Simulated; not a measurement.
C: geometry relaxation

C (12 atoms in the cell), computed with DFT, PBE, plane waves, PAW, no spin polarisation.

The structure was made by a generator, so it may or may not be a known phase.

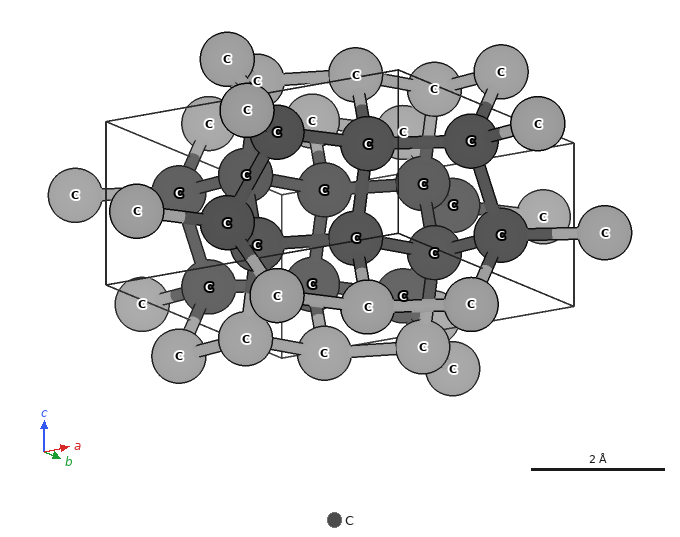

The input geometry (ball-and-stick view of the cell of the calculation, seen at an oblique angle; neighbours outside the cell are drawn fainter). Near neighbours in the crystal (not all of them lie inside the picture): C has 4 C at 1.53 to 1.58 Å.

Input file
```yaml
crystal:
  lattice:
    - [3.596592109, -4.3302910085, 0.0]
    - [3.596592109, 4.3302910085, 0.0]
    - [0.0, 0.0, 2.5218084666]
  atoms:
    - { symbol: C, position: [0.2605289658, 0.3609135499, 0.75] }
    - { symbol: C, position: [0.3609135499, 0.2605289658, 0.25] }
    - { symbol: C, position: [0.5850205548, 0.0001383692, 0.75] }
    - { symbol: C, position: [0.7367105189, 0.2632894811, 0.75] }
    - { symbol: C, position: [0.3664354776, 0.6335645224, 0.75] }
    - { symbol: C, position: [0.2632894811, 0.7367105189, 0.25] }
    - { symbol: C, position: [0.4149794452, 0.9998616308, 0.25] }
    - { symbol: C, position: [0.6335645224, 0.3664354776, 0.25] }
    - { symbol: C, position: [0.7394710342, 0.6390864501, 0.25] }
    - { symbol: C, position: [0.0001383692, 0.5850205548, 0.25] }
    - { symbol: C, position: [0.9998616308, 0.4149794452, 0.75] }
    - { symbol: C, position: [0.6390864501, 0.7394710342, 0.75] }
kpoints:
  mp_grid: { grid: [4, 4, 10] }
hamiltonian:
  xc: pbe
scf:
  occupations: { method: gaussian, width: 0.02 }
output:
  forces: true
  eigenvalues: true
  stress: true
relax:
  adjacent_minimum: "off"
  f_tol: 0.01
  max_steps: 80
  cell: { stress_tol: 0.05 }
accuracy: low
```

Launched with:
```bash
dft run input.yaml --threads 1 --pin off --max-ram 2560MiB --backend cpu --events-out ev --progress --plain --runs-dir out
```

Output
```
The last accepted step is kept in [file] (removed where the run ends without a failure and the disk answers)
Engine: dft, aarch64-unknown-linux-gnu
Pseudopotentials: kind: paw
Pseudopotential: C, paw, valence charge 4, recommended cutoff 420 eV (normal), C.paw
Functional definition: PBE
  parameter kappa = 0.804
  parameter beta = 0.06672455060314922
  exchange = pbe_x(kappa = kappa, mu = beta*pi^2/3)
  correlation = pbe_c(beta = beta)
Crystal: 12 atoms, lattice volume = 78.551 Å³
Basis set: ecut = 420 eV, 1539 PW (Γ), exchange–correlation on 80×80×36 points (8 copies of the dense FFT grid, shifted against one another)
Bands: 36, of which v1, the nominal top of the filled ones, is band 24 counted from 1 (23 counted from 0)
Symmetry: 8 space group operations
Space group: Cmcm (ITA 63), of the structure as read, at distance tolerance 4.3e-5 Å
k-points: 42 of 160
Non-local potential: C, projectors of the file, l = 0: 2, l = 1: 2, l = 2: 1
PAW form: soft (Blöchl's): semilocal exchange-correlation on the pseudo side does not see the compensation charge
PAW one-centre angular grid: C, 110 points (default); XC on 64 Gauss nodes
Initial density: superposition of atomic densities (neutral atoms: chi_scale 0, normalization atom), corrected by the library's trained network
Initial wavefunctions: pseudopotential atomic-orbital guess
Functional: x = pbe(κ = 0.804, μ = 0.2195149727645171), c = pbe(β = 0.06672455060314922)
SCF iter   1: F=—  HF=-3006.075639 eV  |F-HF|=—  |Δ(HF+E_count)|=         —  Δρ=9.59e-3  dr2=6.22e-2  ethr=1.77e-3  ⟨swp⟩=6.9  Hψ=7154  notcnv=0  defer=59
preconditioner: auto → Resta (q_TF=auto, 2.513 Å⁻¹)  ε∞=4.2  [insulator: Δε(μ)=4.077 eV  Ē_g=16.179 eV  σ=0.020 eV  W_gap=1.00  n_scr=18 (ndim 8)  ℏωp=29.0 eV  f_vac=0.066  D(μ)=0.00/eV (n_scr^D=0)  ε∞_Penn≈4.2]
SCF iter   2: F=—  HF=-3006.066588 eV  |F-HF|=—  |Δ(HF+E_count)|=   9.05e-3  Δρ=4.78e-3  dr2=1.45e-2  ethr=1.30e-4  ⟨swp⟩=2.9  Hψ=2885  notcnv=0  defer=190
SCF iter   3: F=—  HF=-3006.066248 eV  |F-HF|=—  |Δ(HF+E_count)|=   3.39e-4  Δρ=8.31e-4  dr2=8.90e-4  ethr=3.03e-5  ⟨swp⟩=3.8  Hψ=2757  notcnv=0  defer=191
SCF iter   4: F=—  HF=-3006.066922 eV  |F-HF|=—  |Δ(HF+E_count)|=   6.74e-4  Δρ=3.20e-4  dr2=1.61e-4  ethr=1.85e-6  ⟨swp⟩=2.2  Hψ=2328  notcnv=0  defer=191
SCF iter   5: F=—  HF=-3006.067120 eV  |F-HF|=—  |Δ(HF+E_count)|=   1.98e-4  Δρ=1.17e-4  dr2=1.75e-5  ethr=3.36e-7  ⟨swp⟩=2.2  Hψ=2486  notcnv=0  defer=191
SCF iter   6: F=—  HF=-3006.067074 eV  |F-HF|=—  |Δ(HF+E_count)|=   4.60e-5  Δρ=3.02e-5  dr2=7.37e-7  ethr=3.65e-8  ⟨swp⟩=2.0  Hψ=2185  notcnv=0  defer=191
SCF iter   7: F=-3006.067075 eV  HF=-3006.067075 eV  |F-HF|=1.40e-8  |Δ(HF+E_count)|=   6.05e-7  Δρ=6.39e-6  dr2=2.48e-8  ethr=2.08e-10  ⟨swp⟩=13.1  Hψ=8365  notcnv=0
SCF 1 converged in 7 iterations: F = -3006.067075 eV  dr2 = 2.48e-8
  greatest PAW one-centre occupation: 0.659 electrons in one spin orbital (limit 2), on the C atom at site 7 (counted from 0), in its partial waves of l = 0
relax step   1: F+E_penalty+E_count = -3006.06707476 eV  Δ(F+E_penalty+E_count) = +0.000e0 eV  max|allowed force component| = 4.937e-3 eV/Å  Δτ_max = 0.0000 Å  P = +0.058 GPa  Ω = 78.551 Å³  (7 SCF iters, dr2 threshold 1.00e-7 eV, accepted)
Crystal: 12 atoms, lattice volume = 78.555 Å³
Initial density: handed on by an earlier stage of this run
Initial wavefunctions: those handed on with the density
iter 1 solved again at ethr=2.55e-9 eV; its pass at ethr=3.10e-3 eV (dr2=1.22e-6 eV) is discarded
SCF iter   1: F=—  HF=-3006.067126 eV  |F-HF|=—  |Δ(HF+E_count)|=         —  Δρ=6.43e-5  dr2=1.39e-6  ethr=2.55e-9  ⟨swp⟩=3.0  Hψ=6308  notcnv=0
preconditioner: auto → Resta (q_TF=auto, 2.513 Å⁻¹)  ε∞=4.2  [insulator: Δε(μ)=4.072 eV  Ē_g=16.198 eV  σ=0.020 eV  W_gap=1.00  n_scr=18 (ndim 8)  ℏωp=29.0 eV  f_vac=0.072  D(μ)=0.00/eV (n_scr^D=0)  ε∞_Penn≈4.2]
SCF iter   2: F=—  HF=-3006.067076 eV  |F-HF|=—  |Δ(HF+E_count)|=   5.01e-5  Δρ=3.42e-5  dr2=3.69e-7  ethr=2.55e-9  ⟨swp⟩=1.0  Hψ=1512  notcnv=0
SCF iter   3: F=-3006.067076 eV  HF=-3006.067076 eV  |F-HF|=4.98e-10  |Δ(HF+E_count)|=   3.19e-8  Δρ=2.62e-6  dr2=3.51e-9  ethr=1.42e-10  ⟨swp⟩=5.9  Hψ=8139  notcnv=0
SCF 2 converged in 3 iterations: F = -3006.067076 eV  dr2 = 3.51e-9
relax step   2: F+E_penalty+E_count = -3006.06707628 eV  Δ(F+E_penalty+E_count) = -1.517e-6 eV  max|allowed force component| = 6.516e-3 eV/Å  Δτ_max = 0.0002 Å  P = +0.025 GPa  Ω = 78.555 Å³  energy of the carried Pulay correction = -1.259e-5 eV  (3 SCF iters, dr2 threshold 6.80e-8 eV, accepted)
Crystal: 12 atoms, lattice volume = 78.557 Å³
iter 1 solved again at ethr=2.25e-10 eV; its pass at ethr=3.10e-3 eV (dr2=1.08e-7 eV) is discarded
SCF iter   1: F=—  HF=-3006.067116 eV  |F-HF|=—  |Δ(HF+E_count)|=         —  Δρ=1.88e-5  dr2=1.11e-7  ethr=2.25e-10  ⟨swp⟩=3.1  Hψ=6363  notcnv=0
SCF iter   2: F=—  HF=-3006.067066 eV  |F-HF|=—  |Δ(HF+E_count)|=   4.99e-5  Δρ=9.96e-6  dr2=3.18e-8  ethr=2.25e-10  ⟨swp⟩=2.4  Hψ=2566  notcnv=0
SCF iter   3: F=-3006.067066 eV  HF=-3006.067066 eV  |F-HF|=1.64e-11  |Δ(HF+E_count)|=   1.57e-9  Δρ=9.14e-7  dr2=7.13e-10  ethr=4.41e-11  ⟨swp⟩=6.1  Hψ=6056  notcnv=0
SCF 3 converged in 3 iterations: F = -3006.067066 eV  dr2 = 7.13e-10
relax step   3: F+E_penalty+E_count = -3006.06706584 eV  Δ(F+E_penalty+E_count) = +1.043e-5 eV  max|allowed force component| = 2.318e-3 eV/Å  Δτ_max = 0.0001 Å  P = +0.019 GPa  Ω = 78.557 Å³  energy of the carried Pulay correction = -2.733e-5 eV  (3 SCF iters, dr2 threshold 2.12e-8 eV, accepted)
Initial wavefunctions: pseudopotential atomic-orbital guess (no wavefunctions were taken with the density)
iter 1 solved again at ethr=2.55e-7 eV; its pass at ethr=3.10e-3 eV (dr2=1.22e-4 eV) is discarded
SCF iter   1: F=—  HF=-3006.067147 eV  |F-HF|=—  |Δ(HF+E_count)|=         —  Δρ=4.21e-6  dr2=3.37e-9  ethr=2.55e-7  ⟨swp⟩=4.1  Hψ=12174  notcnv=0
eigensolver tolerance schedule: the retry pair's looser diagonalisation over-reported the residual by 36248.94 of it (diagonalisation noise at an unbounded share of the residual, at the tolerance the schedule requests for it); recorded, not acted on — ethr = c·dr2/N_el stays at c = 1.0e-1
SCF iter   2: F=—  HF=-3006.067097 eV  |F-HF|=—  |Δ(HF+E_count)|=   4.98e-5  Δρ=2.07e-6  dr2=5.23e-10  ethr=7.03e-12  ⟨swp⟩=4.0  Hψ=3948  notcnv=0
SCF iter   3: F=-3006.067097 eV  HF=-3006.067097 eV  |F-HF|=2.22e-10  |Δ(HF+E_count)|=   1.80e-9  Δρ=6.88e-7  dr2=8.22e-11  ethr=1.00e-12  ⟨swp⟩=7.5  Hψ=6126  notcnv=0
SCF 4 converged in 3 iterations: F = -3006.067097 eV  dr2 = 8.22e-11
relax step   4: F+E_penalty+E_count = -3006.06709712 eV  Δ(F+E_penalty+E_count) = -3.127e-5 eV  max|allowed force component| = 2.377e-3 eV/Å  Δτ_max = 0.0000 Å  P = +0.019 GPa  Ω = 78.557 Å³  stress off target by 3.27e-2 GPa  SCF on the basis re-selected at this cell (its energy is not comparable with the rows above)  (3 SCF iters)
```

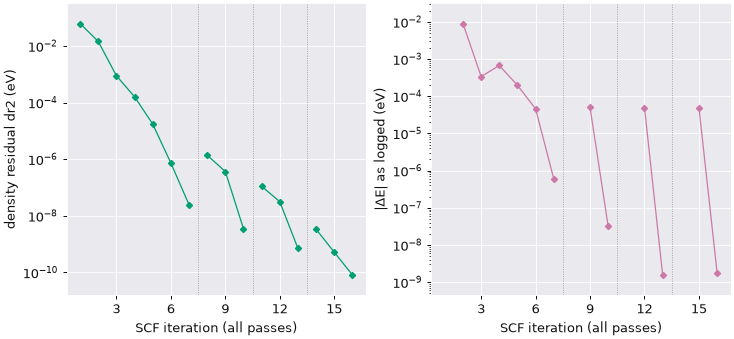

Convergence of the self-consistent field: density residual dr2 and size of the energy change against the SCF iteration. The dotted lines part the SCF passes of the relaxation: geometry steps, rejected trials and re-solves on a re-selected basis. The passes take 7, 3, 3 and 3 iterations.

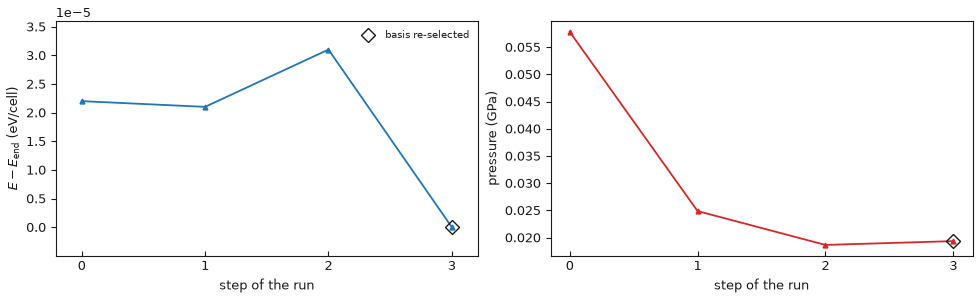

Progress of the relaxation, step by step (the first geometry is step 0 here and step 1 in the log). After 2 geometry steps the energy has risen by next to nothing (0.0 meV per cell of the calculation). The largest force component goes from 0.0049 to 0.0024 eV/Å. The pressure goes from 0.06 to 0.02 GPa. No atom moves by more than 0.005 Å. The cell stays as it was. The space group stays Cmcm (No. 63). A last SCF at the same geometry on a re-selected plane-wave basis shifts the energy by next to nothing (0.0 meV per cell of the calculation).

```
basis re-selected at this cell: Δ(F+E_penalty+E_count) = -3.127e-5 eV, ΔP = +0.001 GPa vs the last step (what re-selecting the basis moved, of the pressure what is left beyond the Pulay correction that the steps carried, after the strain that the cell walked since its last selection, with what the two solves' SCF thresholds leave and, on support functions, any second-order correction that the steps lacked; it is no measure of the basis error at this ecutwfc). This SCF's stress stands 3.27e-2 GPa from its target on what of the cell is left free (relax.cell.stress_tol is 5.00e-2 GPa) and its largest allowed force component is 2.38e-3 eV/Å (relax.f_tol is 1.00e-2 eV/Å): within both
SCF converged after 3 iterations
Free energy (F): -3006.067097 eV
Harris-Foulkes:  -3006.067097 eV  (|F-HF|=2.22e-10)
Internal energy: -3006.067097 eV  (E = F + TS)
E sigma→0 (E₀):  -3006.067097 eV
Fermi energy:    12.320659 eV
--- Per-component energies (eV) ---
  E_band       = 100.321863
  E_kinetic    = 1099.778485
  E_local      = -1526.767141  (includes V_loc(G=0)·N_el)
  E_nonlocal   = 319.999220
  E_hartree    = 504.404975
  E_xc         = -582.395692
  E_vxc        = -722.749641  (∫ρ·V_xc dr)
  E_paw        = -1189.712537  (= ΣΔE_a)
  E_vpaw       = -78.749281  (= ΣTr[D̂ρ^β])
  E_aug_tail   = 0.000103  (compensation charges beyond the density's cutoff)
  E_ewald      = -1631.374511
  E_smearing   = -0.000000  (= −TS)
  E_closure    = -0.000000  (closes the sum)
  Σ components = -3006.067097   (vs F -3006.067097, Δ=0.00e0)
--- Forces (eV/Å), atoms counted from 1 ---
  atom   1  C     -0.00160772    -0.00112785     0.00000000
  atom   2  C     -0.00160772     0.00112785    -0.00000000
  atom   3  C     -0.00121386     0.00110528    -0.00000000
  atom   4  C      0.00000000     0.00145495     0.00000000
  atom   5  C      0.00000000     0.00237741     0.00000000
  atom   6  C     -0.00000000    -0.00145495    -0.00000000
  atom   7  C      0.00121386    -0.00110528     0.00000000
  atom   8  C     -0.00000000    -0.00237741    -0.00000000
  atom   9  C      0.00160772     0.00112785    -0.00000000
  atom  10  C     -0.00121386    -0.00110528     0.00000000
  atom  11  C      0.00121386     0.00110528    -0.00000000
  atom  12  C      0.00160772    -0.00112785     0.00000000
  max |Σ_I F_I| component: 2.78e-17 eV/Å
--- Stress (GPa, compression-positive) ---
        0.032687      -0.000000      -0.000000
       -0.000000       0.016038       0.000000
       -0.000000       0.000000       0.009287
  P = ⅓ Tr σ = 0.0193 GPa (0.193 kbar)
--- Band table (eV; the first three rows and the last of 42) ---
  k-point 0: bands = ["-10.5829", "-7.4303", "-7.3787", "-6.6178", "-5.0924", "-2.4121", "-1.8898", "-0.0636", "2.4118", "3.2824", "3.3883", "4.3292", "4.6236", "6.1329", "6.5354", "6.8188", "7.4224", "7.4267", "7.7980", "7.9000", "8.6877", "8.7573", "8.9435", "10.1347", "14.6680", "15.2293", "16.0827", "16.3429", "16.5319", "17.2120", "17.7321", "18.0401", "18.4685", "20.1309", "20.5542", "21.0120"]
  k-point 1: bands = ["-10.3978", "-7.2495", "-7.2001", "-6.4448", "-4.9193", "-2.2485", "-1.7982", "0.0955", "2.4959", "3.3356", "3.3445", "3.5614", "4.5059", "5.7478", "5.9798", "6.6629", "6.9033", "7.0312", "7.3800", "7.4737", "8.4001", "8.5842", "8.6303", "9.4694", "15.2441", "15.5841", "16.4048", "16.8914", "16.9120", "18.2274", "18.5229", "18.5369", "18.5998", "19.9587", "20.0338", "20.9457"]
  k-point 2: bands = ["-9.8444", "-6.7106", "-6.6683", "-5.9304", "-4.4051", "-1.7606", "-1.6929", "0.5432", "1.7695", "2.4729", "2.9197", "3.0750", "4.4434", "4.6806", "4.7201", "5.3728", "5.6153", "7.0257", "7.0728", "7.3165", "7.5507", "7.8597", "8.1989", "8.4446", "14.9559", "16.6244", "17.2236", "17.5608", "18.3722", "18.4303", "19.1275", "19.1829", "19.4552", "20.1179", "20.3426", "20.6283"]
  k-point 41: bands = ["-5.4175", "-5.4175", "-4.4177", "-4.4177", "-4.1701", "-4.1701", "-0.4710", "-0.4710", "0.6483", "0.6483", "2.0035", "2.0035", "2.2200", "2.2200", "5.0278", "5.0278", "5.1470", "5.1470", "5.2953", "5.2953", "6.1470", "6.1470", "7.1690", "7.1690", "16.9203", "16.9203", "17.0691", "17.0691", "18.4078", "18.4078", "19.4842", "19.4842", "20.0575", "20.0575", "20.8139", "20.8139"]
--- Relaxed structure (3 steps of the walk, 3 accepted, 1 SCFs on fresh bases) ---
  F+E_penalty+E_count = -3006.06709712 eV   max|allowed force component| = 2.377e-3 eV/Å   (the final SCF, on the basis selected at the relaxed cell)
  cell:  # Å, volume = 78.5571 Å³
    - [3.596920826242739, -4.330972574266934, 0.0]
    - [3.596920826242739, 4.330972574266934, 0.0]
    - [0.0, 0.0, 2.5213842834367104]
  atoms:
    - { symbol: C, position: [0.2605003419174013, 0.3609082691500484, 0.7499999999999999] }
    - { symbol: C, position: [0.3609082691500484, 0.2605003419174013, 0.24999999999999997] }
    - { symbol: C, position: [0.5850320520887553, 0.00014418877246930029, 0.7499999999999999] }
    - { symbol: C, position: [0.7367099178052361, 0.2632900821947637, 0.7499999999999999] }
    - { symbol: C, position: [0.36645187646353844, 0.6335481235364613, 0.7499999999999999] }
    - { symbol: C, position: [0.2632900821947637, 0.7367099178052361, 0.24999999999999997] }
    - { symbol: C, position: [0.4149679479112443, 0.9998558112275304, 0.24999999999999997] }
    - { symbol: C, position: [0.6335481235364613, 0.36645187646353844, 0.24999999999999997] }
    - { symbol: C, position: [0.7394996580825985, 0.6390917308499513, 0.24999999999999997] }
    - { symbol: C, position: [0.00014418877246930029, 0.5850320520887553, 0.24999999999999997] }
    - { symbol: C, position: [0.9998558112275304, 0.4149679479112443, 0.7499999999999999] }
    - { symbol: C, position: [0.6390917308499513, 0.7394996580825985, 0.7499999999999999] }
```

Trajectory as extended XYZ (Å, eV, eV/Å), 4 frames, from step=1 to step=4
```
12
Lattice="3.5966 -4.3303 0.0000 3.5966 4.3303 0.0000 0.0000 0.0000 2.5218" Properties=species:S:1:pos:R:3:forces:R:3 step=1 energy=-3006.06707 pressure_GPa=0.06
C     2.2351    0.4347    1.8914   -0.0049   0.0046   0.0000
C     2.2351   -0.4347    0.6305   -0.0049  -0.0046   0.0000
C     2.1046   -2.5327    1.8914    0.0021  -0.0026   0.0000
C     3.5966   -2.0501    1.8914    0.0000  -0.0037   0.0000
C     3.5966    1.1567    1.8914    0.0000  -0.0046   0.0000
C     3.5966    2.0501    0.6305    0.0000   0.0037   0.0000
C     5.0886    2.5327    0.6305   -0.0021   0.0026   0.0000
C     3.5966   -1.1567    0.6305    0.0000   0.0046   0.0000
C     4.9581   -0.4347    0.6305    0.0049  -0.0046   0.0000
C     2.1046    2.5327    0.6305    0.0021   0.0026   0.0000
C     5.0886   -2.5327    1.8914   -0.0021  -0.0026   0.0000
C     4.9581    0.4347    1.8914    0.0049   0.0046   0.0000
12
Lattice="3.5970 -4.3312 0.0000 3.5970 4.3312 0.0000 0.0000 0.0000 2.5212" Properties=species:S:1:pos:R:3:forces:R:3 step=2 energy=-3006.06708 pressure_GPa=0.02
C     2.2352    0.4349    1.8909   -0.0015  -0.0031   0.0000
C     2.2352   -0.4349    0.6303   -0.0015   0.0031   0.0000
C     2.1049   -2.5333    1.8909   -0.0030   0.0039   0.0000
C     3.5970   -2.0505    1.8909    0.0000   0.0047   0.0000
C     3.5970    1.1568    1.8909    0.0000   0.0065   0.0000
C     3.5970    2.0505    0.6303    0.0000  -0.0047   0.0000
C     5.0891    2.5333    0.6303    0.0030  -0.0039   0.0000
C     3.5970   -1.1568    0.6303    0.0000  -0.0065   0.0000
C     4.9588   -0.4349    0.6303    0.0015   0.0031   0.0000
C     2.1049    2.5333    0.6303   -0.0030  -0.0039   0.0000
C     5.0891   -2.5333    1.8909    0.0030   0.0039   0.0000
C     4.9588    0.4349    1.8909    0.0015  -0.0031   0.0000
12
Lattice="3.5969 -4.3310 0.0000 3.5969 4.3310 0.0000 0.0000 0.0000 2.5214" Properties=species:S:1:pos:R:3:forces:R:3 step=3 energy=-3006.06707 pressure_GPa=0.02
C     2.2352    0.4349    1.8910   -0.0016  -0.0011   0.0000
C     2.2352   -0.4349    0.6303   -0.0016   0.0011   0.0000
C     2.1048   -2.5331    1.8910   -0.0012   0.0011   0.0000
C     3.5969   -2.0504    1.8910    0.0000   0.0014   0.0000
C     3.5969    1.1568    1.8910    0.0000   0.0023   0.0000
C     3.5969    2.0504    0.6303    0.0000  -0.0014   0.0000
C     5.0890    2.5331    0.6303    0.0012  -0.0011   0.0000
C     3.5969   -1.1568    0.6303    0.0000  -0.0023   0.0000
C     4.9587   -0.4349    0.6303    0.0016   0.0011   0.0000
C     2.1048    2.5331    0.6303   -0.0012  -0.0011   0.0000
C     5.0890   -2.5331    1.8910    0.0012   0.0011   0.0000
C     4.9587    0.4349    1.8910    0.0016  -0.0011   0.0000
12
Lattice="3.5969 -4.3310 0.0000 3.5969 4.3310 0.0000 0.0000 0.0000 2.5214" Properties=species:S:1:pos:R:3:forces:R:3 step=4 energy=-3006.06710 pressure_GPa=0.02
C     2.2352    0.4349    1.8910   -0.0016  -0.0011   0.0000
C     2.2352   -0.4349    0.6303   -0.0016   0.0011   0.0000
C     2.1048   -2.5331    1.8910   -0.0012   0.0011   0.0000
C     3.5969   -2.0504    1.8910    0.0000   0.0015   0.0000
C     3.5969    1.1568    1.8910    0.0000   0.0024   0.0000
C     3.5969    2.0504    0.6303    0.0000  -0.0015   0.0000
C     5.0890    2.5331    0.6303    0.0012  -0.0011   0.0000
C     3.5969   -1.1568    0.6303    0.0000  -0.0024   0.0000
C     4.9587   -0.4349    0.6303    0.0016   0.0011   0.0000
C     2.1048    2.5331    0.6303   -0.0012  -0.0011   0.0000
C     5.0890   -2.5331    1.8910    0.0012   0.0011   0.0000
C     4.9587    0.4349    1.8910    0.0016  -0.0011   0.0000
```

Results in brief

```tsv
quantity	value
outcome	converged
space group (tolerance 0.01 Å)	Cmcm (63)
electrons treated	48
free energy	−3006.0671 eV
Fermi energy	12.321 eV
gap on the k-point mesh	4.07 eV
pressure	0.02 GPa
final volume	78.56 Å³
largest force (length of the vector) at the end	0.002 eV/Å
final cell	a = 5.630 Å, b = 5.630 Å, c = 2.521 Å, α = 90.00°, β = 90.00°, γ = 100.58°
hardware	1 thread of Arm Neoverse V2, 24 GiB of memory available, shared host
wall time	25 s
peak memory	0.36 GiB
```

Settings chosen away from the usual ones: accuracy set to low; basis.ecutwfc removed. These settings are looser than, or depart from, a standard set-up, so the numbers are not reference values for this system. The input asks for low accuracy.
